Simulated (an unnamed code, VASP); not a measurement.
# TeO2: VASP beside the unnamed code, part 2 of 3

Aim: how closely do two programs agree when they are given the same cell, functional and k mesh?

VASP 6.6.1 and the unnamed code.

So far. Step 2 (VASP: band structure, PBE): The run ends at a pressure of 4.23 GPa, with forces up to 0.45 eV/Å.

### Step 4. Differences

Known differences besides the PAW data sets themselves: the data sets hold 112 valence electrons in the unnamed code (default PAW (the set named soft_2) files) and 72 in VASP; the cutoff is 420 eV in the unnamed code and 460 eV in VASP. Total energies have different zeros and are not compared.

Compared:

```tsv
quantity	unnamed code	VASP	difference
pressure (GPa)	5.11	4.23	+0.88
gap over the path points (eV)	2.988	2.967	+0.021
```

Forces on 10 of the 12 atoms, picked by the larger force of the two programs (eV/Å; atoms numbered as in POSCAR):

```tsv
atom	unnamed code x, y, z	VASP x, y, z
Te1	-0.264, 0.264, 0.000	-0.318, 0.318, 0.000
Te2	0.264, 0.264, 0.000	0.318, 0.318, 0.000
Te3	0.264, -0.264, 0.000	0.318, -0.318, 0.000
Te4	-0.264, -0.264, 0.000	-0.318, -0.318, 0.000
O5	0.052, -0.084, -0.174	0.098, -0.041, -0.195
O6	0.084, 0.052, -0.174	0.041, 0.098, -0.195
O7	-0.052, 0.084, -0.174	-0.098, 0.041, -0.195
O8	-0.084, -0.052, -0.174	-0.041, -0.098, -0.195
O9	0.052, 0.084, 0.174	0.098, 0.041, 0.195
O10	0.084, -0.052, 0.174	0.041, -0.098, 0.195
```

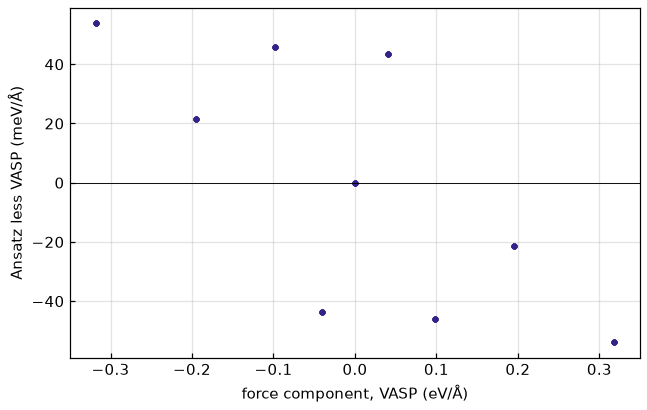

Difference of the force components against their size.

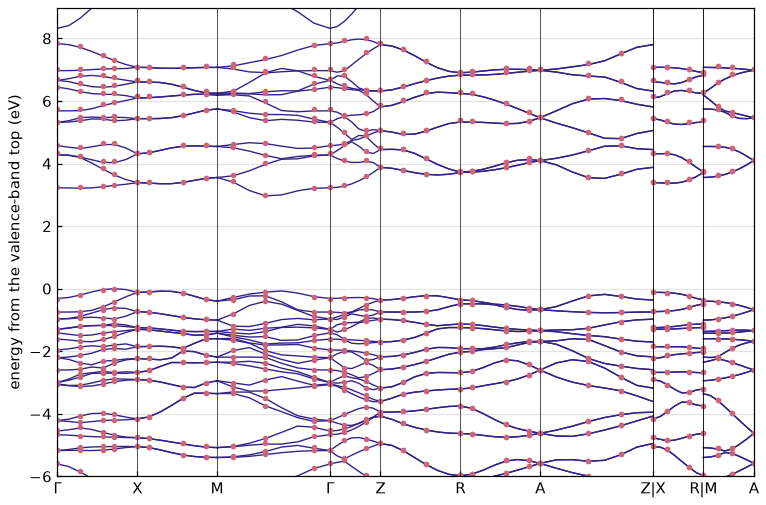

Bands from VASP (lines) and levels from the unnamed code (dots). Dots without a line are higher empty bands that the VASP plot leaves out.

Levels at points of the path, from each program's valence-band top (eV; 4 filled, then empty):

```tsv
k (reciprocal lattice)	unnamed code	VASP
0.000 0.000 0.000	-0.97 -0.97 -0.74 -0.32 3.25 4.32 4.32	-0.97 -0.97 -0.75 -0.31 3.23 4.28 4.28
0.000 0.143 0.000	-0.93 -0.89 -0.73 -0.21 3.23 4.23 4.25	-0.93 -0.89 -0.74 -0.20 3.21 4.19 4.21
0.000 0.286 0.000	-0.93 -0.67 -0.58 -0.03 3.27 3.85 4.08	-0.94 -0.67 -0.58 -0.03 3.26 3.82 4.04
0.000 0.357 0.000	-0.96 -0.61 -0.42 0.00 3.32 3.66 4.07	-0.97 -0.61 -0.43 0.00 3.30 3.63 4.03
0.000 0.500 0.000	-0.73 -0.73 -0.12 -0.12 3.41 3.41 4.35	-0.73 -0.73 -0.12 -0.12 3.39 3.39 4.31
0.071 0.500 0.000	-0.75 -0.75 -0.10 -0.10 3.40 3.40 4.38	-0.75 -0.75 -0.10 -0.10 3.38 3.38 4.34
0.286 0.500 0.000	-0.91 -0.91 -0.14 -0.14 3.42 3.42 4.58	-0.92 -0.92 -0.14 -0.14 3.40 3.40 4.55
0.429 0.500 0.000	-0.98 -0.98 -0.34 -0.34 3.55 3.55 4.58	-0.99 -0.99 -0.35 -0.35 3.53 3.53 4.55
0.429 0.429 0.000	-1.19 -0.80 -0.35 -0.28 3.43 3.64 4.53	-1.20 -0.81 -0.35 -0.28 3.41 3.61 4.50
0.286 0.286 0.000	-1.10 -0.40 -0.22 -0.11 2.99 4.01 4.29	-1.11 -0.40 -0.23 -0.11 2.97 3.98 4.26
```

The forces differ by 40 meV/Å r.m.s., which is 22.1 % of the r.m.s. force of 0.18 eV/Å (both taken over all components). Among the levels compared (up to four filled and three empty ones at each point), filled levels agree within 13 meV and empty ones within 46 meV. The unnamed code's pressure holds a Pulay correction of 0.55 GPa; VASP's holds none.

### Step 5. Looking for the cause

The difference is large enough to ask for its cause, so further runs change the set-up of one program at a time, as the table lists.

```tsv
run	r.m.s. force difference (meV/Å)
as above	40
The unnamed code's larger PAW set (cutoff 900 eV)	49
```

The further unnamed-code run took 40 s on 4 threads of Arm Neoverse V1, shared host.

### Step 6. The unnamed code: band structure, r2SCAN

Levels along a path test the potential and the projectors away from the mesh points.

Input file input.yaml:

```yaml
crystal:
  lattice:
    - [4.8082, 0.0, 0.0]
    - [0.0, 4.8082, 0.0]
    - [0.0, 0.0, 7.612]
  atoms:
    - { symbol: Te, position: [0.5234175013, 0.4765824987, 0.75] }
    - { symbol: Te, position: [0.9765824987, 0.9765824987, 0.5] }
    - { symbol: Te, position: [0.4765824987, 0.5234175013, 0.25] }
    - { symbol: Te, position: [0.0234175013, 0.0234175013, 0.0] }
    - { symbol: O, position: [0.254765694, 0.1401051468, 0.8108979313] }
    - { symbol: O, position: [0.3598948532, 0.754765694, 0.0608979313] }
    - { symbol: O, position: [0.745234306, 0.8598948532, 0.3108979313] }
    - { symbol: O, position: [0.6401051468, 0.245234306, 0.5608979313] }
    - { symbol: O, position: [0.754765694, 0.3598948532, 0.9391020687] }
    - { symbol: O, position: [0.8598948532, 0.745234306, 0.6891020687] }
    - { symbol: O, position: [0.245234306, 0.6401051468, 0.4391020687] }
    - { symbol: O, position: [0.1401051468, 0.254765694, 0.1891020687] }
hamiltonian:
  xc: r2scan
  pseudopotentials: { kind: paw }
kpoints:
  mp_grid: { grid: [4, 4, 4] }
  band_path:
    path:
      - [0.0, 0.0, 0.0]
      - [0.0, 0.14286, 0.0]
      - [0.0, 0.28571, 0.0]
      - [0.0, 0.35714, 0.0]
      - [0.0, 0.5, 0.0]
      - [0.07143, 0.5, 0.0]
      - [0.28571, 0.5, 0.0]
      - [0.42857, 0.5, 0.0]
      - [0.42857, 0.42857, 0.0]
      - [0.28571, 0.28571, 0.0]
      - [0.07143, 0.07143, 0.0]
      - [0.0, 0.0, 0.0]
      - [0.0, 0.0, 0.14286]
      - [0.0, 0.0, 0.35714]
      - [0.0, 0.0, 0.5]
      - [0.0, 0.14286, 0.5]
      - [0.0, 0.28571, 0.5]
      - [0.0, 0.5, 0.5]
      - [0.07143, 0.5, 0.5]
      - [0.28571, 0.5, 0.5]
      - [0.42857, 0.5, 0.5]
      - [0.5, 0.5, 0.5]
      - [0.28571, 0.28571, 0.5]
      - [0.14286, 0.14286, 0.5]
      - [0.0, 0.5, 0.0]
      - [0.0, 0.5, 0.14286]
      - [0.0, 0.5, 0.35714]
      - [0.0, 0.5, 0.5]
      - [0.5, 0.5, 0.14286]
      - [0.5, 0.5, 0.28571]
      - [0.5, 0.5, 0.5]
    npoints: 1
scf:
  occupations: { method: gaussian, width: 0.03 }
  n_extra_bands: 12
output:
  forces: true
  stress: true
  eigenvalues: true
```

Started as:

```sh
> dft run input.yaml --threads 4 --pin off --max-ram 9216MiB --backend cpu --events-out ev --progress --plain --runs-dir out
```

Numbers of over 12 decimals in the logs are rounded to 6 here.

The program printed:

```text
[...]
Crystal: 12 atoms, lattice volume = 175.980 Å³
Basis set: ecut = 500 eV, 4459 PW (Γ), exchange–correlation on 144×144×240 points (64 copies of the dense FFT grid, shifted against one another)
Bands: 68, of which v1, the nominal top of the filled ones, is band 56 counted from 1 (55 counted from 0)
Symmetry: 8 space group operations
[...]
k-points: 18 of 64
[...]
k-point 0: bands = [... 52 lower, 6.8287, 6.8287, 6.9998, 7.5717, 11.5229, 12.6754, 12.6754, 12.8892, ... 8 higher]
  k-point 1: bands = [... 52 lower, 6.9240, 7.0936, 7.1296, 7.5883, 11.6977, 12.4192, 12.9930, 13.0560, ... 8 higher]
  k-point 2: bands = [... 52 lower, 7.0590, 7.0590, 7.4851, 7.4851, 12.1973, 12.1973, 12.8224, 12.8224, ... 8 higher]
  k-point 17: bands = [... 52 lower, 7.1864, 7.1864, 7.1864, 7.1864, 12.4129, 12.4129, 12.4129, 12.4129, ... 8 higher]
[key lines of the parts left out:]
SCF converged after 8 iterations
Free energy (F): -32519.789747 eV
Fermi energy:    9.528697 eV
P = ⅓ Tr σ = -0.4328 GPa (-4.328 kbar)
```

Elapsed: 20 s, on 4 threads of Arm Neoverse V1, shared host; peak memory 0.99 GiB; 77 s of CPU time.

### Step 7. VASP: band structure, r2SCAN

The same cell, functional, mesh and smearing now go to VASP, with its own data sets and cutoff.

Input file INCAR:

```
SYSTEM = TeO2
PREC = Accurate
ENCUT = 460
EDIFF = 1E-06
NELM = 100
ISMEAR = 0
SIGMA = 0.03
LREAL = .FALSE.
ALGO = Normal
METAGGA = R2SCAN
LASPH = .TRUE.
NBANDS = 64
LORBIT = 11
LWAVE = .FALSE.
LCHARG = .FALSE.
KPAR = 8
NCORE = 2
```

Input file POSCAR:

```
TeO2
1.0
    4.8082000000      0.0000000000      0.0000000000
    0.0000000000      4.8082000000      0.0000000000
    0.0000000000      0.0000000000      7.6120000000
Te O
4 8
Direct
    0.5234175013      0.4765824987      0.7500000000
    0.9765824987      0.9765824987      0.5000000000
    0.4765824987      0.5234175013      0.2500000000
    0.0234175013      0.0234175013      0.0000000000
    0.2547656940      0.1401051468      0.8108979313
    0.3598948532      0.7547656940      0.0608979313
    0.7452343060      0.8598948532      0.3108979313
    0.6401051468      0.2452343060      0.5608979313
    0.7547656940      0.3598948532      0.9391020687
    0.8598948532      0.7452343060      0.6891020687
    0.2452343060      0.6401051468      0.4391020687
    0.1401051468      0.2547656940      0.1891020687
```

Input file KPOINTS:

```
Automatic mesh
0
Gamma
4 4 4
0 0 0
```

Input file KPOINTS_OPT:

```
Line mode
8
Line-mode
Reciprocal
  0.00000000   0.00000000   0.00000000 GAMMA
  0.00000000   0.50000000   0.00000000 X

  0.00000000   0.50000000   0.00000000 X
  0.50000000   0.50000000   0.00000000 M

  0.50000000   0.50000000   0.00000000 M
  0.00000000   0.00000000   0.00000000 GAMMA

  0.00000000   0.00000000   0.00000000 GAMMA
  0.00000000   0.00000000   0.50000000 Z

  0.00000000   0.00000000   0.50000000 Z
  0.00000000   0.50000000   0.50000000 R

  0.00000000   0.50000000   0.50000000 R
  0.50000000   0.50000000   0.50000000 A

  0.50000000   0.50000000   0.50000000 A
  0.00000000   0.00000000   0.50000000 Z

  0.00000000   0.50000000   0.00000000 X
  0.00000000   0.50000000   0.50000000 R

  0.50000000   0.50000000   0.00000000 M
  0.50000000   0.50000000   0.50000000 A
```

PAW data sets: Te and O (PBE family, release 64).

Started as:

```sh
> mpirun -np 16 vasp_std
```

The program printed:

```text
[banner, memory and clock lines left out]
running   16 mpi-ranks, on    1 nodes
[...]
|                                                                             |
|               ----> ADVICE to this user running VASP <----                  |
|                                                                             |
|     You enforced a specific xc type in the INCAR file but a different       |
|     [... a line on the potential file left out ...]
|     I HOPE YOU KNOW WHAT YOU ARE DOING!                                     |
|                                                                             |

 LDA part: xc-table for (None), standard interpolation
 POSCAR, INCAR and KPOINTS ok, starting setup
[...]
entering main loop
       N       E                     dE             d eps       ncg     rms          rms(c)
DAV:   1     0.258407924578E+03    0.25841E+03   -0.32769E+04  2304   0.952E+02
DAV:   2    -0.170747620190E+03   -0.42916E+03   -0.40964E+03  2888   0.234E+02
[...]
1 F= -.16261576E+03 E0= -.16261576E+03  d E =-.466564E-20
 Start KPOINTS_OPT (optional k-point list driver)
k-point batch [1-18\72]
       N       E                     dE             ncg
DAV:   1     0.437825408411E+04   -0.19375E+05     2304
DAV:   2    -0.303190305149E+04   -0.74102E+04     2880
DAV:   3    -0.351215925599E+04   -0.48026E+03     2776
DAV:   4    -0.351698502203E+04   -0.48258E+01     2664
DAV:   5    -0.351706675755E+04   -0.81736E-01     2752
DAV:   6    -0.351706911039E+04   -0.23528E-02     2696
DAV:   7    -0.351706919442E+04   -0.84031E-04     2784
DAV:   8    -0.351706919767E+04   -0.32536E-05     2296
DAV:   9    -0.351706919781E+04   -0.13450E-06     1648
[...]
k-point batch [55-72\72]
       N       E                     dE             ncg
DAV:   1     0.446790568441E+04   -0.24568E+05     2304
DAV:   2    -0.300675498315E+04   -0.74747E+04     2896
DAV:   3    -0.350077538563E+04   -0.49402E+03     2800
DAV:   4    -0.350585903315E+04   -0.50836E+01     2656
DAV:   5    -0.350594442494E+04   -0.85392E-01     2736
DAV:   6    -0.350594689892E+04   -0.24740E-02     2696
DAV:   7    -0.350594698651E+04   -0.87586E-04     2736
DAV:   8    -0.350594698986E+04   -0.33504E-05     2232
DAV:   9    -0.350594699000E+04   -0.14123E-06     1616
```

Hardware: 16 MPI ranks of Intel Xeon 6975P-C (Granite Rapids), shared host.

OUTCAR, selected parts (step 7):

```text
  Total       -0.9788142     -0.9788142     -2.8922808      0.0000000      0.0000000      0.0000000
  in kB       -8.9114223     -8.9114223    -26.3322041      0.0000000      0.0000000      0.0000000
  external PRESSURE =     -14.7183496 kB  Pullay stress =       0.0000000 kB

 POSITION                                       TOTAL-FORCE (eV/Angst)
 -----------------------------------------------------------------------------------
      2.51670      2.29150      5.70900         0.204199     -0.204199      0.000000
      4.69560      4.69560      3.80600        -0.204199     -0.204199      0.000000
      2.29150      2.51670      1.90300        -0.204199      0.204199      0.000000
      0.11260      0.11260      0.00000         0.204199      0.204199      0.000000
      1.22496      0.67365      6.17256        -0.090085     -0.042502      0.266387
      1.73045      3.62906      0.46356         0.042502     -0.090085      0.266387
      3.58324      4.13455      2.36656         0.090085      0.042502      0.266387
      3.07775      1.17914      4.26956        -0.042502      0.090085      0.266387
      3.62906      1.73045      7.14844        -0.090085      0.042502     -0.266387
      4.13455      3.58324      5.24544         0.042502      0.090085     -0.266387
      1.17914      3.07775      3.34244         0.090085     -0.042502     -0.266387
      0.67365      1.22496      1.43944        -0.042502     -0.090085     -0.266387
 -----------------------------------------------------------------------------------
    total drift:                                0.000000     -0.000000     -0.000000

  FREE ENERGIE OF THE ION-ELECTRON SYSTEM (eV)
  ---------------------------------------------------
  free  energy   TOTEN  =      -162.6157632476 eV

  energy  without entropy=     -162.6157632476  energy(sigma->0) =     -162.61576325

[... 2 parts as in an earlier step ...]

[... 1 further part left out ...]
[key lines of the parts left out:]
E-fermi :   4.7777
```

The run ends at a pressure of -1.47 GPa, with forces up to 0.29 eV/Å.

### Step 8. Side by side

What differs besides the data sets and the points named for the pairs above, as far as they apply: VASP keeps PBE cores, the unnamed code makes them for the functional; the cutoff is 500 eV in the unnamed code and 460 eV in VASP. Total energies have different zeros and are not compared.

Compared:

```tsv
quantity	unnamed code	VASP	difference
pressure (GPa)	-0.43	-1.47	+1.04
gap over the path points (eV)	3.378	3.348	+0.029
```

Forces on 10 of the 12 atoms, picked by the larger force of the two programs (eV/Å; atoms numbered as in POSCAR):

```tsv
atom	unnamed code x, y, z	VASP x, y, z
Te1	0.214, -0.214, 0.000	0.204, -0.204, 0.000
Te2	-0.214, -0.214, 0.000	-0.204, -0.204, 0.000
Te3	-0.214, 0.214, 0.000	-0.204, 0.204, 0.000
Te4	0.214, 0.214, 0.000	0.204, 0.204, 0.000
O5	-0.089, -0.055, 0.244	-0.090, -0.043, 0.266
O6	0.055, -0.089, 0.244	0.043, -0.090, 0.266
O7	0.089, 0.055, 0.244	0.090, 0.043, 0.266
O8	-0.055, 0.089, 0.244	-0.043, 0.090, 0.266
O9	-0.089, 0.055, -0.244	-0.090, 0.043, -0.266
O10	0.055, 0.089, -0.244	0.043, 0.090, -0.266
```

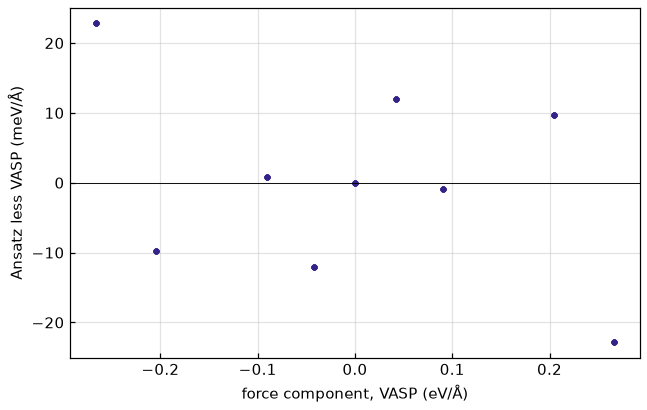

Difference of the force components against their size.

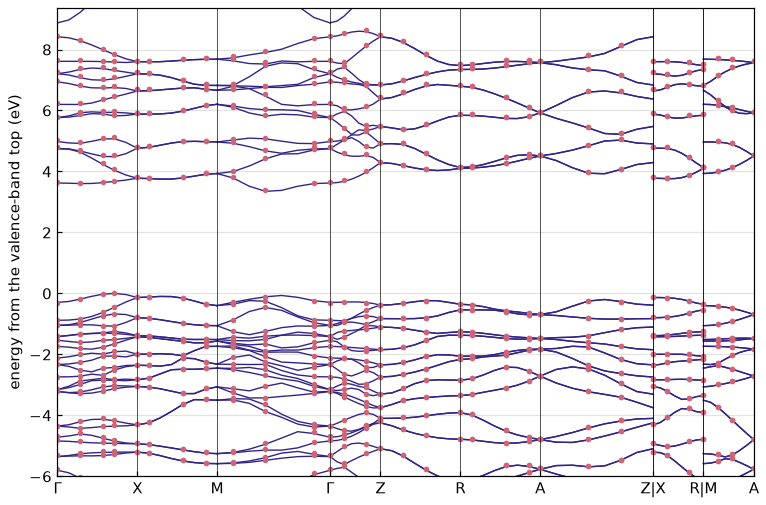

Bands from VASP (lines) and levels from the unnamed code (dots). Dots without a line are higher empty bands that the VASP plot leaves out.

Levels at points of the path, from each program's valence-band top (eV; 4 filled, then empty):

```tsv
k (reciprocal lattice)	unnamed code	VASP
0.000 0.000 0.000	-1.04 -1.04 -0.87 -0.30 3.65 4.80 4.80	-1.05 -1.05 -0.88 -0.29 3.62 4.75 4.75
0.000 0.143 0.000	-1.02 -0.95 -0.83 -0.19 3.63 4.68 4.72	-1.03 -0.96 -0.84 -0.19 3.60 4.63 4.67
0.000 0.286 0.000	-1.05 -0.73 -0.62 -0.03 3.66 4.26 4.54	-1.06 -0.73 -0.62 -0.02 3.63 4.23 4.49
0.000 0.357 0.000	-1.06 -0.67 -0.45 0.00 3.70 4.07 4.53	-1.07 -0.67 -0.46 0.00 3.68 4.04 4.48
0.000 0.500 0.000	-0.79 -0.79 -0.13 -0.13 3.81 3.81 4.81	-0.80 -0.80 -0.13 -0.13 3.78 3.78 4.76
0.071 0.500 0.000	-0.81 -0.81 -0.12 -0.12 3.79 3.79 4.84	-0.81 -0.81 -0.12 -0.12 3.77 3.77 4.79
0.286 0.500 0.000	-0.97 -0.97 -0.15 -0.15 3.82 3.82 5.01	-0.98 -0.98 -0.15 -0.15 3.79 3.79 4.98
0.429 0.500 0.000	-1.04 -1.04 -0.35 -0.35 3.94 3.94 5.01	-1.05 -1.05 -0.35 -0.35 3.91 3.91 4.98
0.429 0.429 0.000	-1.25 -0.86 -0.35 -0.28 3.81 4.03 4.96	-1.26 -0.87 -0.35 -0.29 3.79 4.00 4.92
0.286 0.286 0.000	-1.24 -0.45 -0.25 -0.11 3.38 4.46 4.71	-1.25 -0.46 -0.26 -0.11 3.35 4.42 4.67
```

The forces differ by 13 meV/Å r.m.s., which is 7.9 % of the r.m.s. force of 0.17 eV/Å (both taken over all components). Among the levels compared (up to four filled and three empty ones at each point), filled levels agree within 13 meV and empty ones within 53 meV. The unnamed code's pressure holds a Pulay correction of 0.07 GPa; VASP's holds none.

### Step 9. Further runs

The difference is large enough to ask for its cause, so further runs change the set-up of one program at a time, as the table lists.

```tsv
run	r.m.s. force difference (meV/Å)
as above	13
cores kept as stored, as VASP does	13
The unnamed code's larger PAW set (cutoff 900 eV)	16
```

Wall times of the further runs, in the table's order: the unnamed code 20 s and the unnamed code 54 s, on 4 threads of Arm Neoverse V1, shared host.

### Step 10. The unnamed code: band structure, r2SCAN, spin-orbit coupling

Levels along a path test the potential and the projectors away from the mesh points.

Changes to input.yaml since step 6:

```diff
@@ -20,3 +20,6 @@
   xc: r2scan
-  pseudopotentials: { kind: paw }
+  pseudopotentials: { kind: paw_fr }
+magnetization:
+  noncollinear: true
+  spin_orbit: true
 kpoints:
@@ -59,3 +62,3 @@
   occupations: { method: gaussian, width: 0.03 }
-  n_extra_bands: 12
+  n_extra_bands: 24
 output:
```

Started as:

```sh
> dft run input.yaml --threads 4 --pin off --max-ram 9216MiB --backend cpu --events-out ev --progress --plain --runs-dir out
```

The program printed:

```text
[...]
non-collinear run that drives no moment, with spin-orbit: no starting moment large enough to seed its density (crystal.atoms[].spin), no starting occupations that ask for one, no magnetisation constraint and no magnetic field, so the semilocal B_xc is pinned to zero
Crystal: 12 atoms, lattice volume = 175.980 Å³
[...]
k-point 1: bands = [... 108 lower, 7.1149, 7.1297, 7.5807, 7.5856, 11.5964, 11.6616, 12.1435, 12.5388, ... 20 higher]
  k-point 2: bands = [... 108 lower, 7.4736, 7.4736, 7.4841, 7.4841, 11.9920, 11.9920, 12.1868, 12.1868, ... 20 higher]
  k-point 17: bands = [... 108 lower, 7.1738, 7.1738, 7.1968, 7.1968, 11.9691, 11.9691, 12.4656, 12.4656, ... 20 higher]
[key lines of the parts left out:]
SCF converged after 8 iterations
Magnetization: |M| = 0.0000 μB,  M = (+0.0000, +0.0000, +0.0000) μB
Free energy (F): -32473.773479 eV
Fermi energy:    9.483893 eV
P = ⅓ Tr σ = -0.3513 GPa (-3.513 kbar)
```

Wall time 2.9 min (4 threads); peak memory 3 GiB; 11 min of CPU time.

(Part 2 of 3 ends here.)

[Lines on the potential files, build, host, timing and source positions are cut from VASP's logs without a mark.]

[Logs are printed without paths, hosts, clocks, repeated set-up lines and the standing remarks that a program may print on its own settings, such as how far it seeks lower states.]

[Hosts, paths, dates, database ids (printed as entryN), source tags and the programs' standing remarks are cut or masked in the printed files.]
